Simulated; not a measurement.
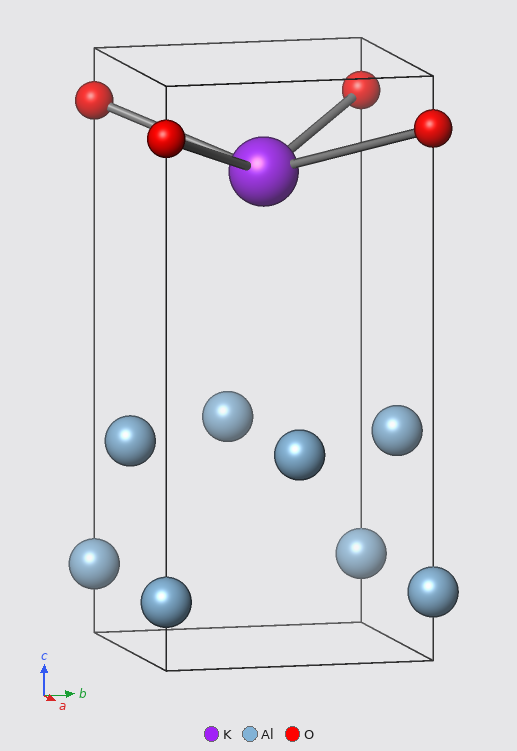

An orthographic ball-and-stick view of the structure, slightly off an axis. The wireframe shows the conventional unit cell. Cell: a = 3.80 Å, b = 3.80 Å, c = 8.13 Å, α = 90.00°, β = 90.00°, γ = 90.00°.

Source of the structure: a structure type filled with these elements by a generator (whether the compound takes this form wasn't checked). Earlier steps of the study, as a rule a relaxation of our own, may have changed the cell and positions, so they can lie some per cent off the listed ones. An electronic-structure calculation with the program was run on it.

Q: What is this?

A: The structure is one of KAl3O. It belongs to space group P4mm (No. 99) and has a primitive tetragonal lattice. Cell content: 1 K, 3 Al, 1 O, that is 1 formula unit. K bonds to four O at about 2.8 Å. Each O is bonded to four K and one Al (about 2.8 Å to K, 1.7 Å to Al). Al takes two kinds of site: 2c with no bonds drawn; 1a with one O at about 1.7 Å. The bonds build KAlO layers parallel to (001); some Al atoms get no bond from the drawing's distance rule.

Results below were computed with DFT PBE, scalar-relativistic, plane waves, PAW; the settings were wavefunction cutoff 420 eV, 10×10×6 k-mesh, Gaussian smearing of 0.1 eV, no spin polarisation.

Q: What does the calculation say: metal or gapped?

A: A metal: bands cross the Fermi level.

Q: What does a Bader analysis give?

A: K +0.83 e; Al -0.12 to +0.97 e; O -1.55 e.

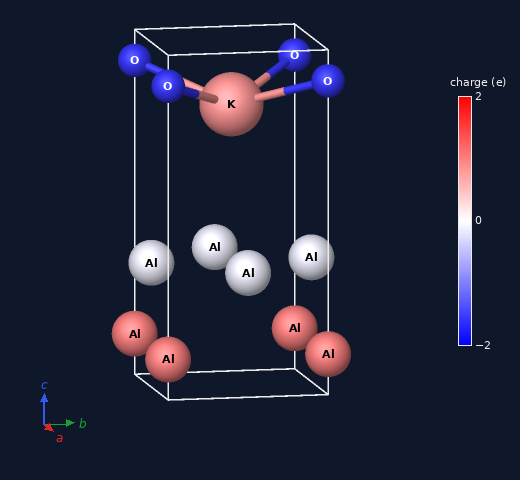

The atoms coloured by those charges. The run's cell of 5 atoms is drawn, so axes and origin can differ from the first picture.

Q: Is the structure relaxed at this level of theory?

A: Yes. The largest force is 0.01 eV/Å. The pressure is 0.0 GPa, close to zero.

Time and hardware: the PBE single point behind this (5 atoms in its input) took 3.5 min of wall time on one thread of Intel Xeon at 2.5 GHz (Skylake/Cascade Lake), with a peak memory of 0.55 GiB. Launch command: `dft run input.yaml --threads 1 --pin off --max-ram 2560MiB --backend cpu --events-out ev --progress --plain --runs-dir out`. The host was shared with other jobs. The program was a development build.
